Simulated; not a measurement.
# Single-point calculation, with input and output: KNaCl₂

The run: single-point calculation of KNaCl₂ (R-3m, 4 atoms in the cell). Method and program: DFT PBE, scalar-relativistic, plane waves, PAW, spin-polarised.

The structure derives from a Materials Project entry. It belongs to a series of runs on one base structure; here: input drawn at random. Figures and captions count atoms from 1; the log counts them from 0 in places.

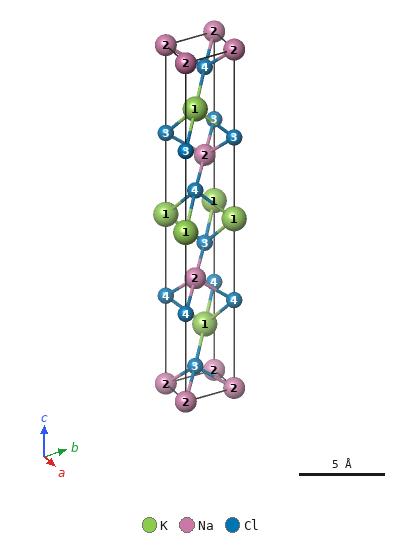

**Figure 1.** The structure (ball-and-stick view of the cell 3 times as large as that of the calculation, set on its symmetry axes, seen slightly off an axis; atoms are numbered from 1 in the order of the input). Near neighbours in the crystal (not all of them lie inside the picture): K has 6 Cl at 3.09 Å; Na has 6 Cl at 2.86 Å; Cl has 3 K at 3.09 Å and 3 Na at 2.86 Å.

### Input
```yaml
crystal:
  lattice:
    - [2.0863204489, 1.2045376728, 6.9494889109]
    - [-2.0863204489, 1.2045376728, 6.9494889109]
    - [0.0, -2.4090753456, 6.9494889109]
  atoms:
    - { symbol: K, position: [0.5, 0.5, 0.5], spin: 3.0 }
    - { symbol: Na, position: [0.0, 0.0, 0.0] }
    - { symbol: Cl, position: [0.7404658, 0.7404658, 0.7404658] }
    - { symbol: Cl, position: [0.2595342, 0.2595342, 0.2595342] }
basis:
  ecutwfc: 420
  ecutrho_ratio: 6
kpoints:
  mp_grid: { grid: [3, 3, 3] }
hamiltonian:
  xc: pbe
scf:
  occupations: { method: methfessel_paxton, width: 0.012 }
  lower_state_search: "off"
output:
  forces: true
  stress: true
  eigenvalues: true
  populations: true
magnetization:
  spin_polarized: true
```

Hardware: 1 thread of an x86-64 CPU, shared host.

Command:
```bash
dft run input.yaml --threads 1 --pin off --max-ram 1331MiB --backend cpu --events-out ev --progress --plain --runs-dir out
```

### What the program printed
```
basis.fft_grid_basis auto: the FFT boxes are laid along the combinations [[1, 0, -1], [0, 1, -1], [0, 0, 1]] of the cell's own vectors, 4.173, 4.173 and 7.355 Å long. The dense box has 36×36×64 points. Along the cell's own vectors, as sized, it would have 64×64×64, 3.16 times as many. Of the 12 symmetry operations that the crystal satisfies within crystal.symmetry.tolerance (time reversal apart; of a slab, those that keep its plane) the dense box along the cell's own vectors carries 12, and the one as laid loses 8 of those. basis.fft_grid_basis: typed keeps the cell's own vectors: state it where this run's energies or levels are differenced outside the engine with another run's, or held beside a run that keeps those vectors.
Engine: dft, x86_64-unknown-linux-gnu
Pseudopotentials: kind: paw
Pseudopotential: K, paw, valence charge 9, recommended cutoff 420 eV (normal), K.paw
Pseudopotential: Na, paw, valence charge 9, recommended cutoff 420 eV (normal), Na.paw
Pseudopotential: Cl, paw, valence charge 7, recommended cutoff 420 eV (normal), Cl.paw
Functional definition: PBE
  parameter kappa = 0.804
  parameter beta = 0.06672455060314922
  exchange = pbe_x(kappa = kappa, mu = beta*pi^2/3)
  correlation = pbe_c(beta = beta)
Crystal: 4 atoms, lattice volume = 104.787 Å³
Basis set: ecut = 420 eV, 2021 PW (Γ), FFT grids on a1−a3, a2−a3, a3, exchange–correlation on 72×72×128 points (8 copies of the dense FFT grid, shifted against one another)
Bands: 22, of which v1, the nominal top of the filled ones, is band 16 counted from 1 (15 counted from 0)
Symmetry: 12 space group operations
Space group: R-3m (ITA 166), of the structure as read, at distance tolerance 4.7e-5 Å
Magnetic group: BNS 166.97 (UNI 1327), of the structure as read, at distance tolerance 4.7e-5 Å
k-points: 6 of 27
Non-local potential: K, projectors of the file, l = 0: 3, l = 1: 2, l = 2: 2
Non-local potential: Na, projectors of the file, l = 0: 3, l = 1: 2, l = 2: 1
Non-local potential: Cl, projectors of the file, l = 0: 2, l = 1: 2, l = 2: 2
PAW form: soft (Blöchl's): semilocal exchange-correlation on the pseudo side does not see the compensation charge
PAW one-centre angular grid: K, 110 points (default); XC on 64 Gauss nodes
PAW one-centre angular grid: Na, 110 points (default); XC on 64 Gauss nodes
PAW one-centre angular grid: Cl, 110 points (default); XC on 64 Gauss nodes
Initial density: superposition of atomic densities (chi_scale 0.1, normalization cell, long waves kept (reshape's long-wave potential 0.07 eV rms))
Starting moments: Σ|m| = 3 μB on 1 of 4 sites
Initial wavefunctions: pseudopotential atomic-orbital guess
Functional: x = pbe(κ = 0.804, μ = 0.2195149727645171), c = pbe(β = 0.06672455060314922)
SCF iter   1: F=—  HF=-5190.392602 eV  |F-HF|=—  |Δ(HF+E_count)|=         —  Δρ=8.17e-2 (↑5.48e-2 ↓8.17e-2)  dr2=4.28e0  dr2_m=3.88e0  M=0.000 μB ∫|m|=0.197 μB  β_m=0.30  ethr=3.10e-3  ⟨swp⟩=7.0  Hψ=1491  notcnv=0
preconditioner: auto → Resta (q_TF=auto, 2.239 Å⁻¹)  ε∞=2.6  [insulator: Δε(μ)=3.535 eV  Ē_g=13.520 eV  σ=0.012 eV  W_gap=1.00  n_scr=22 (ndim 8)  ℏωp=17.0 eV  f_vac=0.000  D(μ)=0.00/eV (n_scr^D=0)  ε∞_Penn≈2.6]
spin=Collinear: Resta preconditioning applied to the charge; magnetization (m = ρ↑ − ρ↓) channel mixes plain (no charge-response kernel on spin).
SCF iter   2: F=—  HF=-5190.287212 eV  |F-HF|=—  |Δ(HF+E_count)|=   1.05e-1  S|Δr|=    0.00e0  Δρ=5.52e-2 (↑3.86e-2 ↓5.52e-2)  dr2=1.48e0  dr2_m=1.94e0  M=0.000 μB ∫|m|=0.136 μB  β_m=0.30  ethr=3.10e-3  ⟨swp⟩=2.3  Hψ=587  notcnv=0  defer=19
SCF iter   3: F=—  HF=-5190.207812 eV  |F-HF|=—  |Δ(HF+E_count)|=   7.94e-2  S|Δr|=    0.00e0  Δρ=3.29e-2 (↑3.15e-2 ↓3.29e-2)  dr2=1.19e-1  dr2_m=9.75e-1  M=0.000 μB ∫|m|=0.096 μB  β_m=0.30  ethr=3.10e-3  ⟨swp⟩=3.7  Hψ=559  notcnv=0  defer=19
SCF iter   4: F=—  HF=-5190.434719 eV  |F-HF|=—  |Δ(HF+E_count)|=   2.27e-1  S|Δr|=    0.00e0  Δρ=2.35e-2 (↑2.35e-2 ↓2.19e-2)  dr2=1.40e-2  dr2_m=4.91e-1  M=0.000 μB ∫|m|=0.071 μB  β_m=0.30  ethr=3.72e-4  ⟨swp⟩=3.3  Hψ=559  notcnv=0  defer=18
SCF iter   5: F=—  HF=-5190.559392 eV  |F-HF|=—  |Δ(HF+E_count)|=   1.25e-1  S|Δr|=    0.00e0  Δρ=1.65e-2 (↑1.65e-2 ↓1.57e-2)  dr2=2.16e-3  dr2_m=2.48e-1  M=0.000 μB ∫|m|=0.053 μB  β_m=0.30  ethr=4.38e-5  ⟨swp⟩=3.5  Hψ=490  notcnv=0  defer=18
SCF iter   6: F=—  HF=-5190.621166 eV  |F-HF|=—  |Δ(HF+E_count)|=   6.18e-2  S|Δr|=    0.00e0  Δρ=1.15e-2 (↑1.14e-2 ↓1.15e-2)  dr2=2.35e-4  dr2_m=1.25e-1  M=0.000 μB ∫|m|=0.039 μB  β_m=0.30  ethr=6.76e-6  ⟨swp⟩=2.8  Hψ=527  notcnv=0  defer=18
Mixer restart at iter 6: flushing history
spin-set hold released at iteration 6 (site moments contracting): the magnetisation degrees of freedom join the quasi-Newton model from the next iteration; the mixer history was flushed
SCF iter   7: F=—  HF=-5190.651318 eV  |F-HF|=—  |Δ(HF+E_count)|=   3.02e-2  S|Δr|=    0.00e0  Δρ=8.17e-3 (↑8.11e-3 ↓8.17e-3)  dr2=1.37e-4  dr2_m=6.36e-2  M=0.000 μB ∫|m|=0.029 μB  β_m=0.65  ethr=7.33e-7  ⟨swp⟩=2.8  Hψ=503  notcnv=0  defer=18
SCF iter   8: F=—  HF=-5190.681926 eV  |F-HF|=—  |Δ(HF+E_count)|=   3.06e-2  S|Δr|=    0.00e0  Δρ=1.33e-4 (↑1.33e-4 ↓1.25e-4)  dr2=5.43e-6  dr2_m=1.52e-5  M=0.000 μB ∫|m|=0.002 μB  β_m=0.82  ethr=4.29e-7  ⟨swp⟩=3.3  Hψ=639  notcnv=0  defer=18
SCF iter   9: F=—  HF=-5190.681962 eV  |F-HF|=—  |Δ(HF+E_count)|=   3.66e-5  S|Δr|=    0.00e0  Δρ=4.04e-5 (↑3.79e-5 ↓4.04e-5)  dr2=1.12e-6  dr2_m=1.30e-6  M=0.000 μB ∫|m|=0.001 μB  β_m=0.91  ethr=1.70e-8  ⟨swp⟩=2.0  Hψ=442  notcnv=0  defer=18
iter 10 did not close the SCF: its close was put off for a magnetic moment that had not settled (scf_convergence_deferred on its scf_iter line)
SCF iter  10: F=-5190.681969 eV  HF=-5190.681969 eV  |F-HF|=2.02e-7  |Δ(HF+E_count)|=   6.46e-6  S|Δr|=    0.00e0  Δρ=3.98e-6 (↑3.21e-6 ↓3.98e-6)  dr2=6.52e-8  dr2_m=1.79e-9  M=0.000 μB ∫|m|=0.000 μB  β_m=0.96  ethr=3.13e-10  ⟨swp⟩=9.4  Hψ=1509  notcnv=0
iter 11 did not close the SCF: its close was put off for a magnetic moment that had not settled (scf_convergence_deferred on its scf_iter line)
SCF iter  11: F=-5190.681969 eV  HF=-5190.681969 eV  |F-HF|=5.81e-9  |Δ(HF+E_count)|=   2.32e-7  S|Δr|=    0.00e0  Δρ=1.66e-6 (↑1.66e-6 ↓1.29e-6)  dr2=6.43e-9  dr2_m=2.05e-10  M=0.000 μB ∫|m|=0.000 μB  β_m=0.90  ethr=2.04e-10  ⟨swp⟩=2.0  Hψ=857  notcnv=0
SCF iter  12: F=-5190.681969 eV  HF=-5190.681969 eV  |F-HF|=5.09e-11  |Δ(HF+E_count)|=   9.89e-9  S|Δr|=    0.00e0  Δρ=3.20e-7 (↑3.18e-7 ↓3.20e-7)  dr2=1.74e-10  dr2_m=3.13e-11  M=0.000 μB ∫|m|=0.000 μB  ethr=2.01e-11  ⟨swp⟩=1.1  Hψ=750  notcnv=0
WARN: the starting moments were not kept: the SCF closed with an absolute magnetisation of 5.1e-6 μB, where they sum to 3 μB in size (1 site). That is at most 0.1 of that sum. Measured as dr2_m measures the in/out step, that magnetisation stands 2.6e-12 eV from none, at or under the dr2_threshold of 1.0e-7 eV: it is no larger than a step whose dr2_m would equal this threshold. The system may hold no moment; this SCF shows only that its start led to no more than that. To try another start: raise the starting moments (crystal.atoms[].spin, magnetization.per_species, magnetization.initial_magnetization, or on a non-collinear deck that types none of these the spinor_matrix: blocks that start its atoms; where the total moment is fixed, keep their sum and leave initial_magnetization as it is; typed ones take the place of any that the run laid by itself, positive ones on a crystal's lanthanoids without a Hubbard term where scf.initial_density.shell_occupations: [] is typed) or, if the notice of its spin-set hold's release reads "site moments contracting" or "site moments show no strong build", lengthen the hold (scf.mixing.spin_hold: { on: { confirm: 4 } }). Each may lead to a state that holds a moment. A second SCF, from the converged charge density, with the starting moments and any scf.initial_density.shell_occupations laid on it anew, would have followed, and was not run: the deck does not ask for one (magnetization.retry_lost_moments is false, the default). To let it run, set magnetization.retry_lost_moments: true and run the deck again, where that key's refused combinations let it; where memory then withholds it, that run's warning says so.
SCF 1 converged in 12 iterations: F = -5190.681969 eV  dr2 = 1.74e-10
  greatest PAW one-centre occupation: 0.999 electrons in one spin orbital (limit 2), on the Na atom at site 1 (counted from 0), in its partial waves of l = 0
```

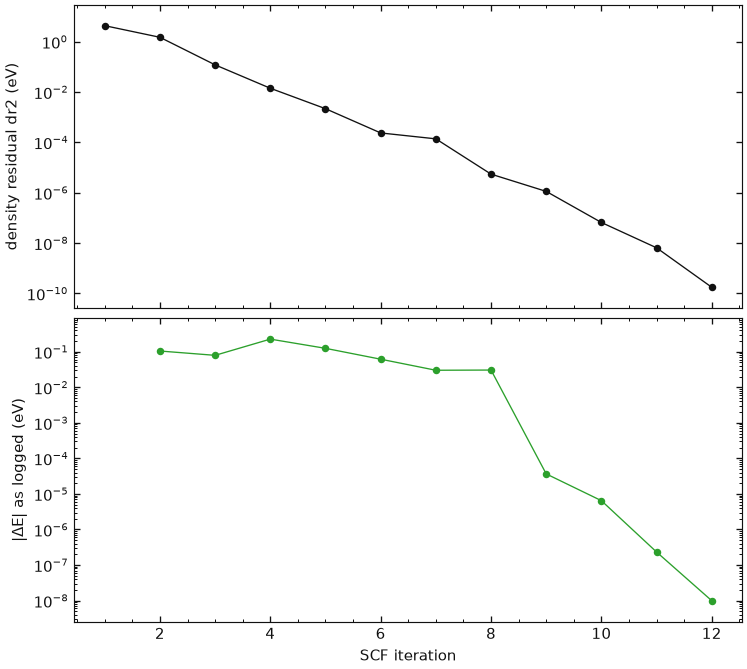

**Figure 2.** Convergence of the self-consistent field: density residual dr2 and size of the energy change against the SCF iteration. The residual falls at every step.

```
this state was not tested for a lower state beside it, because cold or Methfessel-Paxton smearing, or corrected tetrahedra, fill the levels in a way that the test cannot read (fill_not_monotonic; see scf.lower_state_search)
SCF converged after 12 iterations
Magnetization: 0.0000 μB (16.0000 up, 16.0000 down)
Absolute magnetization: 0.0000 μB (∫|ρ↑−ρ↓|, with the PAW one-centre terms)
Spin contamination: 0.0000 ħ² per cell (⟨S²⟩ above its minimum at these occupations)
Per-site moments (μB) at R_I (Å): [(-1.8286558249645388e-7, 1.2749055833888407), (-5.984824666670922e-9, 1.1791246093483299), (8.278907353706758e-7, 1.1791246093483299), (8.278907353440075e-7, 1.1791246093483299)]
Free energy (F): -5190.681969 eV
Harris-Foulkes:  -5190.681969 eV  (|F-HF|=5.09e-11)
Internal energy: -5190.681969 eV  (E = F + TS)
E sigma→0 (E₀):  -5190.681969 eV
Fermi energy:    3.725515 eV
Step filling:    the computed levels leave a gap of 5.1201 eV = 426.7 smearing widths at the electron count; against every level under it full and every level over it empty, smearing changes F+E_penalty+E_count by +0.00e0 meV and its σ→0 estimate by +0.00e0 meV
--- Per-component energies (eV) ---
  E_band       = -361.073875
  E_kinetic    = 699.812493
  E_local      = -2383.113247  (includes V_loc(G=0)·N_el)
  E_nonlocal   = 184.645341
  E_hartree    = 830.966370
  E_xc         = -390.488255
  E_vxc        = -461.717253  (∫ρ·V_xc dr)
  E_paw        = -2363.772507  (= ΣΔE_a)
  E_vpaw       = -62.634081  (= ΣTr[D̂ρ^β])
  E_aug_tail   = 0.000033  (compensation charges beyond the density's cutoff)
  E_ewald      = -1768.732196
  E_smearing   = -0.000000  (= −TS)
  E_closure    = -0.000000  (closes the sum)
  Σ components = -5190.681969   (vs F -5190.681969, Δ=0.00e0)
--- Forces (eV/Å), atoms counted from 1 ---
  atom   1  K     -0.00000000     0.00000000     0.00000000
  atom   2  Na     0.00000000     0.00000000     0.00000000
  atom   3  Cl     0.00000000    -0.00000000     0.03314802
  atom   4  Cl     0.00000000     0.00000000    -0.03314802
  max |Σ_I F_I| component: 5.26e-31 eV/Å
--- Stress (GPa, compression-positive) ---
        1.168783       0.000000      -0.000000
        0.000000       1.168783      -0.000000
       -0.000000      -0.000000       0.966674
  P = ⅓ Tr σ = 1.1014 GPa (11.014 kbar)
--- Band table (eV; the first three rows and the last of 12) ---
  k-point 0 ↑: bands = ["-47.7418", "-26.1050", "-19.6752", "-19.6487", "-19.6487", "-11.2369", "-11.2204", "-9.5641", "-9.5641", "-9.3520", "-0.3197", "0.8575", "0.8575", "1.1599", "1.1599", "1.1655", "6.2856", "8.5666", "9.2236", "10.1556", "10.1556", "11.1925"]
  k-point 1 ↑: bands = ["-47.7416", "-26.0936", "-19.6724", "-19.6585", "-19.6507", "-11.1884", "-11.0849", "-9.5993", "-9.5981", "-9.4703", "-0.0352", "0.2228", "0.3907", "0.6965", "0.9172", "1.0026", "8.2699", "8.5208", "10.0708", "10.1567", "10.5913", "11.4118"]
  k-point 2 ↑: bands = ["-47.7416", "-26.0936", "-19.6724", "-19.6585", "-19.6507", "-11.2256", "-11.0427", "-9.5994", "-9.5976", "-9.4762", "-0.0793", "0.0735", "0.6365", "0.7406", "0.9034", "0.9566", "8.1708", "8.4184", "9.4517", "10.3046", "11.2422", "11.3410"]
  k-point 5 ↓: bands = ["-47.7416", "-26.0936", "-19.6724", "-19.6585", "-19.6507", "-11.1785", "-11.0988", "-9.5994", "-9.5918", "-9.4702", "-0.1334", "0.0400", "0.7170", "0.7613", "0.9182", "0.9327", "8.1948", "8.6473", "9.0447", "10.1767", "11.1938", "11.5695"]
--- Löwdin populations: 4 sites ---
  site symbol       q [e]    m [muB]
     0      K      8.2365    -0.0000
     1     Na      8.2972    -0.0000
     2     Cl      7.6864     0.0000
     3     Cl      7.6864     0.0000
  spilling = 0.002920 (of n_electrons = 32.000000)
```

### File populations.tsv
```
# site	symbol	l	j	q_up	q_dn
# orbitals = lowdin
# n_electrons = 32.000000
# spilling = 0.002920
0	K	0_3S	-	0.994174	0.994174
0	K	0_4S	-	0.129452	0.129452
0	K	1_3P	-	2.994610	2.994610
1	Na	0_2S	-	0.996541	0.996541
1	Na	0_3S	-	0.152644	0.152644
1	Na	1_2P	-	2.999433	2.999433
2	Cl	0_3S	-	0.950678	0.950678
2	Cl	1_3P	-	2.892534	2.892534
3	Cl	0_3S	-	0.950678	0.950678
3	Cl	1_3P	-	2.892534	2.892534
```

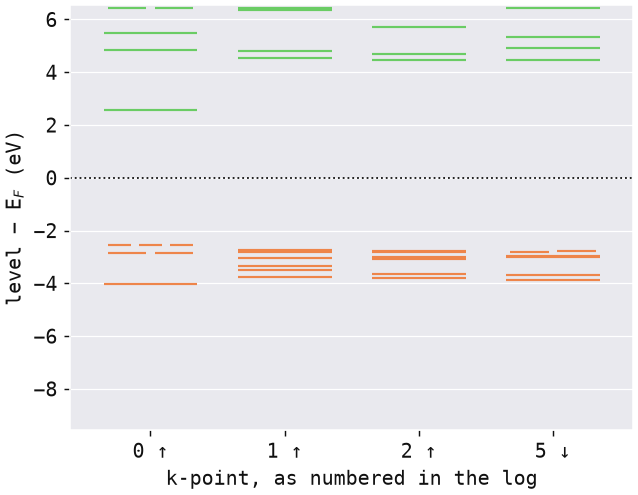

**Figure 3.** Kohn–Sham levels near the Fermi level (dotted) at the few k-points that the log prints; levels within 0.02 eV of each other stand side by side. Among these points the highest filled and lowest empty levels are 5.12 eV apart, which is the gap on the mesh.

### Key numbers

```csv
quantity,value
outcome,converged
space group (tolerance 0.01 Å),R-3m (166)
electrons treated,32
free energy,−5190.6820 eV
Fermi energy,3.726 eV
gap on the k-point mesh,5.12 eV
net moment of the cell,0.00 μB
integrated absolute moment,0.00 μB
pressure,1.10 GPa
largest force (length of the vector),0.033 eV/Å
wall time,8.1 s
peak memory,0.4 GiB
```

### Remarks

The program warns: some starting moments were not kept; the state was not tested for a lower one.
